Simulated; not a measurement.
# GdInPt: parallel and opposed starts

Does GdInPt prefer parallel or opposed moments?

Main program and level: unnamed code; PBEsol with U = 6 eV on Gd f; plane-wave spin-polarised DFT, collinear, default PAW files, self-consistent single point.

**1. Starting point**

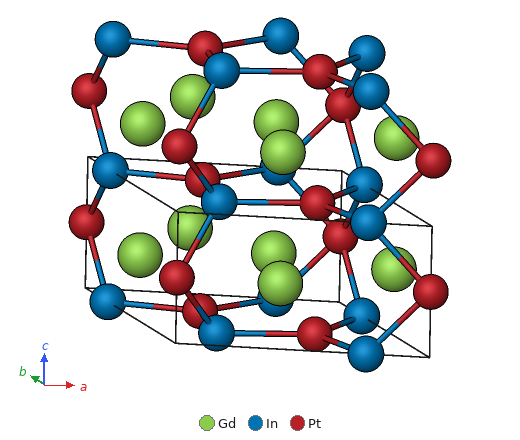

The cell as given, slightly off an axis (gadolinium green, indium blue, platinum red). 1×1×2 cells are drawn. Some periodic images of atoms are drawn too.

**2. Start 1: ferro +++**

The density is converged from the given moments; the state reached depends on that start.

All moments start parallel, the simplest order.

Contents of input.yaml:

```yaml
crystal:
  lattice:
    - [8.2375079169, 0.0, 0.0]
    - [-4.1187539585, 7.1338911199, 0.0]
    - [0.0, 0.0, 4.308239]
  atoms:
    - { symbol: Gd, position: [0.592445, 0.592445, 0.5], spin: 7.0 }
    - { symbol: Gd, position: [0.0, 0.407555, 0.5], spin: 7.0 }
    - { symbol: Gd, position: [0.407555, 0.0, 0.5], spin: 7.0 }
    - { symbol: In, position: [0.250482, 0.250482, 0.0] }
    - { symbol: In, position: [0.0, 0.749518, 0.0] }
    - { symbol: In, position: [0.749518, 0.0, 0.0] }
    - { symbol: Pt, position: [0.0, 0.0, 0.5] }
    - { symbol: Pt, position: [0.33333333, 0.66666667, 0.0] }
    - { symbol: Pt, position: [0.66666667, 0.33333333, 0.0] }
magnetization:
  spin_polarized: true
kpoints:
  mp_grid: { grid: [6, 6, 10] }
hamiltonian:
  xc: pbesol
  hubbard:
    sites: [{ species: Gd, l: f, u_eff: 6.0 }]
    projectors: ortho-atomic
scf:
  occupations: { method: fermi_dirac, width: 0.1 }
  lower_state_search: "off"
checkpoint:
  write: ground.run
  compress: false
  write_wavefunctions: false
  write_every: 100000
output:
  write_density: true
  write_potential: true
  elf: true
  volumetric_format: npy
```

Launch:

```console
$ dft run input.yaml --threads 8 --pin off --max-ram 16384MiB --backend cpu --events-out ev --progress --plain --runs-dir out
```

Numbers of over 12 decimals in the logs are rounded to 6 here.

Output:

```text
Engine: dft, aarch64-unknown-linux-gnu
Pseudopotentials: kind: paw
Pseudopotential: Gd, paw, valence charge 18, recommended cutoff 420 eV (normal), Gd.paw
Pseudopotential: In, paw, valence charge 13, recommended cutoff 420 eV (normal), In.paw
Pseudopotential: Pt, paw, valence charge 18, recommended cutoff 420 eV (normal), Pt.paw
Functional definition: PBEsol
  exchange = pbesol_x
  correlation = pbesol_c
Crystal: 9 atoms, lattice volume = 253.176 Å³
Basis set: ecut = 420 eV, 4989 PW (Γ)
Bands: 101, of which v1, the nominal top of the filled ones, is band 74 counted from 1 (73 counted from 0)
Symmetry: 12 space group operations
Space group: P-62m (ITA 189), of the structure as read, at distance tolerance 6.3e-5 Å
Magnetic group: BNS 189.221 (UNI 1451), of the structure as read, at distance tolerance 6.3e-5 Å
k-points: 42 of 360 (time reversal used)
Non-local potential: Gd, projectors of the file, l = 0: 3, l = 1: 2, l = 2: 2, l = 3: 3
Non-local potential: In, projectors of the file, l = 0: 2, l = 1: 2, l = 2: 2, l = 3: 2
Non-local potential: Pt, projectors of the file, l = 0: 3, l = 1: 2, l = 2: 2, l = 3: 1
PAW form: soft (Blöchl's): semilocal exchange-correlation on the pseudo side does not see the compensation charge
PAW frozen core: Gd, regenerated for the run's functional, and the local potential with it (the file was generated under x = pbe(κ = 0.804, μ = 0.219515), c = pbe(β = 0.066725))
PAW frozen core: In, regenerated for the run's functional, and the local potential with it (the file was generated under x = pbe(κ = 0.804, μ = 0.219515), c = pbe(β = 0.066725))
PAW frozen core: Pt, regenerated for the run's functional, and the local potential with it (the file was generated under x = pbe(κ = 0.804, μ = 0.219515), c = pbe(β = 0.066725))
PAW one-centre angular grid: Gd, 590 points (default); XC on 64 Gauss nodes
PAW one-centre angular grid: In, 590 points (default); XC on 64 Gauss nodes
PAW one-centre angular grid: Pt, 590 points (default); XC on 64 Gauss nodes
Initial density: superposition of atomic densities (chi_scale 0.1, normalization cell, long waves kept (reshape's long-wave potential 0.03 eV rms))
Starting moments: Σ|m| = 21 μB on 3 of 9 sites
Initial wavefunctions: pseudopotential atomic-orbital guess
Functional: x = pbesol(κ = 0.804, μ = 0.123457), c = pbesol(β = 0.046)
SCF iter   1: F=—  HF=-81442.346511 eV  |F-HF|=—  |Δ(HF+E_count)|=         —  Δρ=3.88e-1 (↑2.27e-1 ↓3.88e-1)  dr2=1.58e3  dr2_m=2.74e1  M=8.786 μB ∫|m|=9.308 μB  β_m=0.30  ethr=3.10e-3  ⟨swp⟩=6.0  Hψ=28346  notcnv=0  defer=3
preconditioner: auto → Kerker (q_TF=auto, 2.492 Å⁻¹)  [metal: Δε(μ)=0.001 eV  Ē_g=10.970 eV  σ=0.100 eV  W_gap=0.00  n_scr=68 (ndim 8)  ℏωp=25.2 eV  f_vac=0.000  D(μ)=43.72/eV (n_scr^D=756)]
spin=Collinear: Kerker preconditioning applied to the charge; magnetization (m = ρ↑ − ρ↓) channel mixes plain (no charge-response kernel on spin).
SCF iter   2: F=—  HF=-81591.179369 eV  |F-HF|=—  |Δ(HF+E_count)|=    1.49e2  Δρ=5.47e-1 (↑5.47e-1 ↓2.80e-1)  dr2=1.80e3  dr2_m=4.76e1  M=2.896 μB ∫|m|=3.133 μB  β_m=0.30  ethr=3.10e-3  ⟨swp⟩=12.4  Hψ=40412  notcnv=0  defer=592
SCF iter   3: F=—  HF=-81401.967342 eV  |F-HF|=—  |Δ(HF+E_count)|=    1.89e2  Δρ=2.61e-1 (↑2.01e-1 ↓2.61e-1)  dr2=1.77e1  dr2_m=1.23e2  M=22.145 μB ∫|m|=22.320 μB  β_m=1.00  ethr=3.10e-3  ⟨swp⟩=6.5  Hψ=29173  notcnv=0  defer=312
SCF iter   4: F=—  HF=-81381.392637 eV  |F-HF|=—  |Δ(HF+E_count)|=    2.06e1  Δρ=4.34e-2 (↑1.58e-2 ↓4.34e-2)  dr2=9.30e0  dr2_m=6.79e-1  M=22.387 μB ∫|m|=22.664 μB  β_m=1.00  ethr=3.10e-3  ⟨swp⟩=3.6  Hψ=19998  notcnv=0  defer=365
SCF iter   5: F=—  HF=-81397.824691 eV  |F-HF|=—  |Δ(HF+E_count)|=    1.64e1  Δρ=1.41e-2 (↑1.03e-2 ↓1.41e-2)  dr2=1.49e0  dr2_m=1.92e-2  M=22.302 μB ∫|m|=22.676 μB  β_m=0.30  ethr=3.10e-3  ⟨swp⟩=4.3  Hψ=18676  notcnv=0  defer=347
Mixer restart at iter 5: flushing history
spin-set hold released at iteration 5 (site moments contracting): the magnetisation degrees of freedom join the quasi-Newton model from the next iteration; the mixer history was flushed
SCF iter   6: F=—  HF=-81407.824534 eV  |F-HF|=—  |Δ(HF+E_count)|=    1.00e1  Δρ=8.28e-3 (↑6.87e-3 ↓8.28e-3)  dr2=6.74e-1  dr2_m=2.63e-3  M=22.262 μB ∫|m|=22.610 μB  β_m=0.65  ethr=1.01e-3  ⟨swp⟩=3.9  Hψ=17731  notcnv=0  defer=197
SCF iter   7: F=—  HF=-81416.398287 eV  |F-HF|=—  |Δ(HF+E_count)|=    8.57e0  Δρ=5.33e-3 (↑5.33e-3 ↓3.25e-3)  dr2=1.97e-1  dr2_m=1.16e-2  M=22.152 μB ∫|m|=22.491 μB  β_m=0.58  ethr=4.58e-4  ⟨swp⟩=4.3  Hψ=19360  notcnv=0  defer=194
SCF iter   8: F=—  HF=-81416.347974 eV  |F-HF|=—  |Δ(HF+E_count)|=   5.03e-2  Δρ=1.71e-3 (↑1.71e-3 ↓1.50e-3)  dr2=2.91e-2  dr2_m=2.16e-3  M=22.157 μB ∫|m|=22.493 μB  β_m=0.79  ethr=1.34e-4  ⟨swp⟩=2.5  Hψ=15648  notcnv=0  defer=217
SCF iter   9: F=—  HF=-81416.341401 eV  |F-HF|=—  |Δ(HF+E_count)|=   6.57e-3  Δρ=6.61e-4 (↑5.71e-4 ↓6.61e-4)  dr2=6.88e-3  dr2_m=1.06e-4  M=22.160 μB ∫|m|=22.498 μB  β_m=0.89  ethr=1.98e-5  ⟨swp⟩=2.3  Hψ=13899  notcnv=0  defer=215
SCF iter  10: F=—  HF=-81416.340962 eV  |F-HF|=—  |Δ(HF+E_count)|=   4.39e-4  Δρ=3.04e-4 (↑2.99e-4 ↓3.04e-4)  dr2=1.37e-3  dr2_m=7.58e-6  M=22.159 μB ∫|m|=22.500 μB  β_m=0.85  ethr=4.68e-6  ⟨swp⟩=2.3  Hψ=15735  notcnv=0  defer=213
SCF iter  11: F=—  HF=-81416.340714 eV  |F-HF|=—  |Δ(HF+E_count)|=   2.47e-4  Δρ=1.74e-4 (↑1.74e-4 ↓1.44e-4)  dr2=5.73e-4  dr2_m=1.77e-6  M=22.161 μB ∫|m|=22.501 μB  β_m=0.87  ethr=9.32e-7  ⟨swp⟩=2.0  Hψ=14321  notcnv=0  defer=213
SCF iter  12: F=—  HF=-81416.340657 eV  |F-HF|=—  |Δ(HF+E_count)|=   5.79e-5  Δρ=6.14e-5 (↑6.14e-5 ↓5.37e-5)  dr2=9.48e-5  dr2_m=3.36e-7  M=22.160 μB ∫|m|=22.501 μB  β_m=0.92  ethr=3.90e-7  ⟨swp⟩=1.1  Hψ=8339  notcnv=0  defer=213
SCF iter  13: F=—  HF=-81416.340883 eV  |F-HF|=—  |Δ(HF+E_count)|=   2.26e-4  Δρ=1.72e-5 (↑1.72e-5 ↓1.68e-5)  dr2=8.37e-6  dr2_m=1.06e-8  M=22.160 μB ∫|m|=22.500 μB  β_m=0.85  ethr=6.45e-8  ⟨swp⟩=2.1  Hψ=11073  notcnv=0  defer=210
SCF iter  14: F=—  HF=-81416.340882 eV  |F-HF|=—  |Δ(HF+E_count)|=   8.95e-7  Δρ=7.74e-6 (↑7.74e-6 ↓6.01e-6)  dr2=8.75e-7  dr2_m=2.03e-8  M=22.160 μB ∫|m|=22.500 μB  β_m=0.75  ethr=5.69e-9  ⟨swp⟩=2.3  Hψ=12298  notcnv=0  defer=210
SCF iter  15: F=-81416.340882 eV  HF=-81416.340882 eV  |F-HF|=1.24e-8  |Δ(HF+E_count)|=   1.78e-7  Δρ=1.72e-6 (↑1.70e-6 ↓1.72e-6)  dr2=4.77e-8  dr2_m=3.76e-10  M=22.159 μB ∫|m|=22.500 μB  ethr=6.80e-11  ⟨swp⟩=11.2  Hψ=38044  notcnv=0
SCF 1 converged in 15 iterations: F = -81416.340882 eV  dr2 = 4.77e-8
  greatest PAW one-centre occupation: 1.000 electrons in one spin orbital (limit 2), on the Pt atom at site 8 (counted from 0), in its partial waves of l = 0
SCF converged after 15 iterations
Magnetization: 22.1595 μB (84.5797 up, 62.4203 down)
Absolute magnetization: 22.4944 μB (∫|ρ↑−ρ↓|, with the PAW one-centre terms)
Spin contamination: 0.1041 ħ² per cell (⟨S²⟩ above its minimum at these occupations)
Per-site moments (μB) at R_I (Å): [(7.171180, 1.360303), (7.171180, 1.360303), (7.171180, 1.360303), (0.00548067, 1.230442), (0.00548067, 1.230442), (0.00548067, 1.230442), (-0.018066, 1.230442), (-0.050278, 1.296550), (-0.050278, 1.296550)]
Free energy (F): -81416.340882 eV
Harris-Foulkes:  -81416.340882 eV  (|F-HF|=1.24e-8)
Internal energy: -81416.135625 eV  (E = F + TS)
E sigma→0 (E₀):  -81416.238254 eV
Entropy (-TS):   -0.205257 eV (-22.806 meV/atom)
Fermi energy:    11.479004 eV
--- Per-component energies (eV) ---
  E_band       = -1247.293284
  E_kinetic    = 3823.582397
  E_local      = -16497.937577  (includes V_loc(G=0)·N_el)
  E_nonlocal   = 2579.499534
  E_hartree    = 6475.844308
  E_xc         = -2103.660199
  E_vxc        = -1946.829254  (∫ρ·V_xc dr)
  E_hubbard    = 0.237856  (on-site DFT+U / exact-exchange correction)
  E_vhub       = -62.622452  (the Hubbard potential's part of the band-sum identity)
  E_paw        = -59236.985225  (= ΣΔE_a)
  E_vpaw       = -2094.667131  (= ΣTr[D̂ρ^β])
  E_aug_tail   = 0.000656  (compensation charges beyond the density's cutoff)
  E_ewald      = -16460.269537
  E_core_change = 3.552163  (= ΣΔE_core)
  E_smearing   = -0.205257  (= −TS)
  E_closure    = 0.000000  (closes the sum)
  Σ components = -81416.340882   (vs F -81416.340882, Δ=0.00e0)
--- Band table (eV; the first three rows and the last of 84) ---
  k-point 0 ↑: bands = [... 70 lower, 8.7425, 8.7425, 8.7978, 9.0468, 9.0468, 9.1006, 9.2914, 9.2914, ... 23 higher]
  k-point 1 ↑: bands = [... 70 lower, 8.7593, 8.7593, 8.7764, 9.0587, 9.0587, 9.0886, 9.2309, 9.2309, ... 23 higher]
  k-point 2 ↑: bands = [... 70 lower, 8.7498, 8.8512, 8.8512, 9.0569, 9.0569, 9.1108, 9.1472, 9.1472, ... 23 higher]
  k-point 41 ↓: bands = [... 70 lower, 13.7074, 13.7074, 13.7164, 13.7164, 13.7200, 13.7275, 13.7275, 13.7499, ... 23 higher]
Occupation matrices written to <dir>
```

The job ended after 1.9 min (8 threads of Arm Neoverse N1, shared host; peak memory 2.5 GiB; 15 min of CPU time).

The column dr2 measures how far the density is from self-consistency, as an energy; F and HF (Harris–Foulkes) agree once it is small.

Site moment by atom:

```tsv
atom	site moment (μB)
Gd1	7.17
Gd2	7.17
Gd3	7.17
In4	0.01
In5	0.01
In6	0.01
Pt7	-0.02
Pt8	-0.05
Pt9	-0.05
```

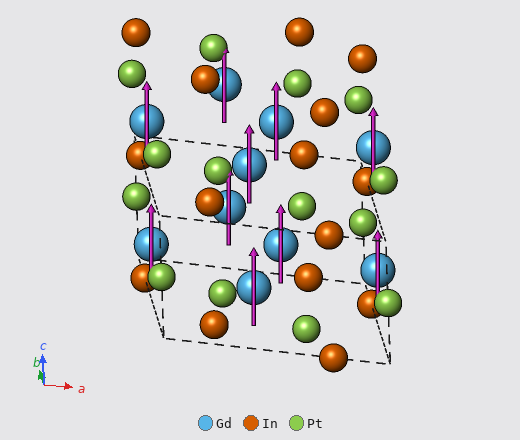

Site moment as arrows, the longest 7.17 μB. Up and down stand for the sign. Arrows give size and sign along the axis of quantisation, drawn up and down the page. 1×1×2 cells are drawn. Some periodic images of atoms are drawn too.

The run ends ferromagnetic, with moments up to 7.17 μB.

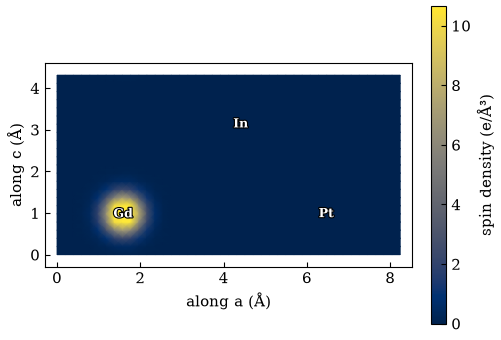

Spin density in the ac plane at fractional y = 0.000, with atoms of Gd and In and Pt within 0.2 Å of it. The map starts off the cell's origin, so that atoms lie inside it.

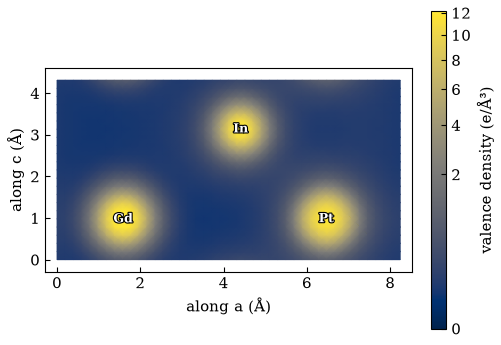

Valence density in the ac plane at fractional y = 0.000, with atoms of Gd and In and Pt within 0.2 Å of it. It is the smooth field of the valence electrons, not physical close to the nuclei. The map starts off the cell's origin, so that atoms lie inside it. The colour scale is stretched toward low values.

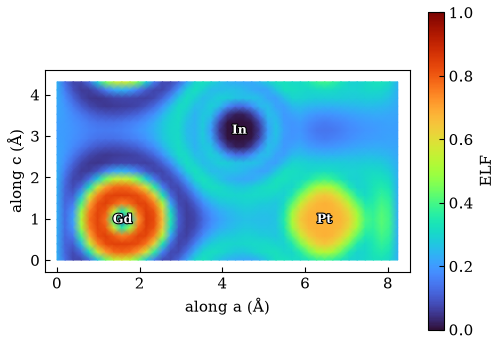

ELF in the ac plane at fractional y = 0.000, with atoms of Gd and In and Pt within 0.2 Å of it. It is the smooth field of the valence electrons, not physical close to the nuclei. The map starts off the cell's origin, so that atoms lie inside it.

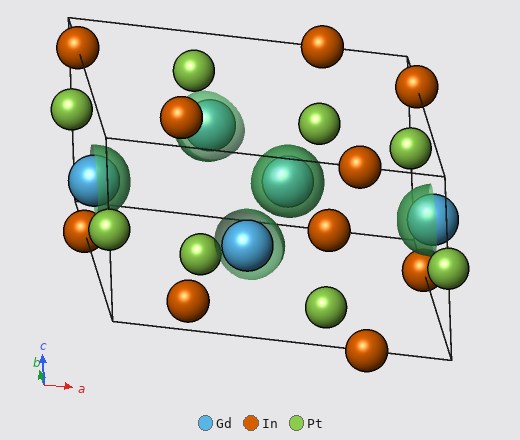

Surface of ELF = 0.77.

**3. Run 2 (antiferro q=(0,0,1/2) +−+−−+)**

Wavevectors q are in fractions of the reciprocal vectors of the first cell as typed.

Opposed moments come next; the k mesh has the same density, so that energies compare.

This order needs a doubled cell of 18 atoms.

input.yaml, the sections that differ from step 2:

```yaml
crystal:
  lattice:
    - [8.2375079169, 0.0, 0.0]
    - [-4.1187539585, 7.1338911199, 0.0]
    - [0.0, 0.0, 8.616478]
  atoms:
    - { symbol: Gd, position: [0.592445, 0.592445, 0.25], spin: 7.0 }
    - { symbol: Gd, position: [0.592445, 0.592445, 0.75], spin: -7.0 }
    - { symbol: Gd, position: [0.0, 0.407555, 0.25], spin: 7.0 }
    - { symbol: Gd, position: [0.0, 0.407555, 0.75], spin: -7.0 }
    - { symbol: Gd, position: [0.407555, 0.0, 0.25], spin: -7.0 }
    - { symbol: Gd, position: [0.407555, 0.0, 0.75], spin: 7.0 }
    - { symbol: In, position: [0.250482, 0.250482, 0.0] }
    - { symbol: In, position: [0.250482, 0.250482, 0.5] }
    - { symbol: In, position: [0.0, 0.749518, 0.0] }
    - { symbol: In, position: [0.0, 0.749518, 0.5] }
    - { symbol: In, position: [0.749518, 0.0, 0.0] }
    - { symbol: In, position: [0.749518, 0.0, 0.5] }
    - { symbol: Pt, position: [0.0, 0.0, 0.25] }
    - { symbol: Pt, position: [0.0, 0.0, 0.75] }
    - { symbol: Pt, position: [0.33333333, 0.66666667, 0.0] }
    - { symbol: Pt, position: [0.33333333, 0.66666667, 0.5] }
    - { symbol: Pt, position: [0.66666667, 0.33333333, 0.0] }
    - { symbol: Pt, position: [0.66666667, 0.33333333, 0.5] }
kpoints:
  mp_grid: { grid: [6, 6, 5] }
# magnetization, hamiltonian, scf, checkpoint: as in step 2
# output: removed
```

Output:

```text
[...]
Crystal: 18 atoms, lattice volume = 506.352 Å³
Basis set: ecut = 420 eV, 9911 PW (Γ)
Bands: 202, of which v1, the nominal top of the filled ones, is band 147 counted from 1 (146 counted from 0)
Symmetry: 4 space group operations
[...]
k-points: 39 of 180 (time reversal used)
[...]
Starting moments: Σ|m| = 42 μB on 6 of 18 sites
Starting magnetic order: antiferromagnet; a translation exchanges its spin sublattices: spin-degenerate at every k-point
[...]
SCF iter   1: F=—  HF=-162885.231479 eV  |F-HF|=—  |Δ(HF+E_count)|=         —  Δρ=3.18e-1 (↑3.18e-1 ↓3.18e-1)  dr2=3.17e3  dr2_m=5.41e1  M=0.000 μB ∫|m|=18.660 μB  β_m=0.30  ethr=3.10e-3  ⟨swp⟩=5.3  Hψ=25340  notcnv=0  defer=249
[...]
SCF iter  16: F=-162832.631614 eV  HF=-162832.631614 eV  |F-HF|=7.42e-9  |Δ(HF+E_count)|=   2.39e-8  Δρ=5.83e-7 (↑5.83e-7 ↓5.83e-7)  dr2=1.17e-8  dr2_m=1.75e-10  M=0.000 μB ∫|m|=44.079 μB  ethr=3.40e-11  ⟨swp⟩=3.0  Hψ=14350  notcnv=0
SCF 1 converged in 16 iterations: F = -162832.631614 eV  dr2 = 1.17e-8
[...]
SCF converged after 16 iterations
Magnetization: 0.0000 μB (147.0000 up, 147.0000 down)
Absolute magnetization: 44.0846 μB (∫|ρ↑−ρ↓|, with the PAW one-centre terms)
[...]
Per-site moments (μB) at R_I (Å): [(7.137389, 1.360303), (-7.137389, 1.360303), (7.137389, 1.360303), (-7.137389, 1.360303), (-7.151856, 1.360303), (7.151856, 1.360303), (1.165385856194463e-16, 1.230442), (-5.872308383366021e-17, 1.230442), (-7.352256461511712e-17, 1.230442), (-1.4542543840162395e-16, 1.230442), (2.5931176863889894e-16, 1.230442), (-4.2308282098569437e-16, 1.230442), (-0.00738594, 1.230442), (0.00738594, 1.230442), (7.000606984973821e-18, 1.296550), (2.0683877255299947e-16, 1.296550), (-3.848177523549512e-16, 1.296550), (4.2998383534413745e-16, 1.296550)]
Free energy (F): -162832.631614 eV
[...]
Internal energy: -162832.179568 eV  (E = F + TS)
E sigma→0 (E₀):  -162832.405591 eV
Entropy (-TS):   -0.452046 eV (-25.114 meV/atom)
Fermi energy:    11.474928 eV
[...]
Occupation matrices written to <dir>
```

Run time: 4.9 min. Hardware: 8 threads; peak memory 8.3 GiB; 38 min of CPU time.

Site moment by atom:

```tsv
atom	site moment (μB)
Gd1	7.14
Gd2	-7.14
Gd3	7.14
Gd4	-7.14
Gd5	-7.15
Gd6	7.15
In7	0.00
In8	0.00
In9	0.00
In10	0.00
In11	0.00
In12	0.00
Pt13	-0.01
Pt14	0.01
Pt15	0.00
Pt16	0.00
Pt17	0.00
Pt18	0.00
```

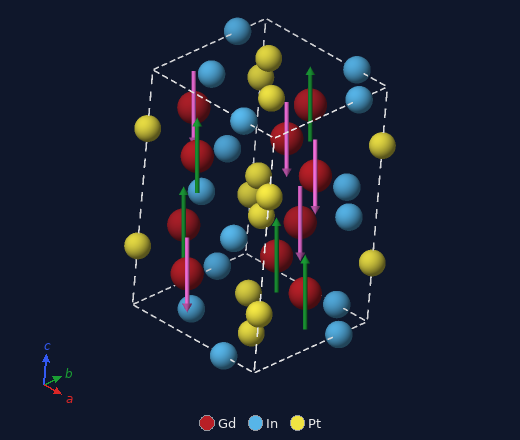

Site moment as arrows, the longest 7.15 μB. Up and down stand for the sign. Arrows give size and sign along the axis of quantisation, drawn up and down the page. The two directions have two colours. Some periodic images of atoms are drawn too.

The run ends antiferromagnetic, with moments up to 7.15 μB, 2.79 meV an atom above the first run in free energy.

(Continued in part 2 of 2.)

[Logs and program files are shortened in this print: banners, set-up blocks, solver, clock and traceback lines can be left out without a mark of their own.]

[Logs are printed without paths, hosts, clocks, repeated set-up lines and the standing remarks that a program may print on its own settings, such as how far it seeks lower states.]

[Hosts, paths, dates, database ids (printed as entryN), source tags and the programs' standing remarks are cut or masked in the printed files.]

[Where a cell is said to come from a database of computed structures, the database is the Materials Project.]
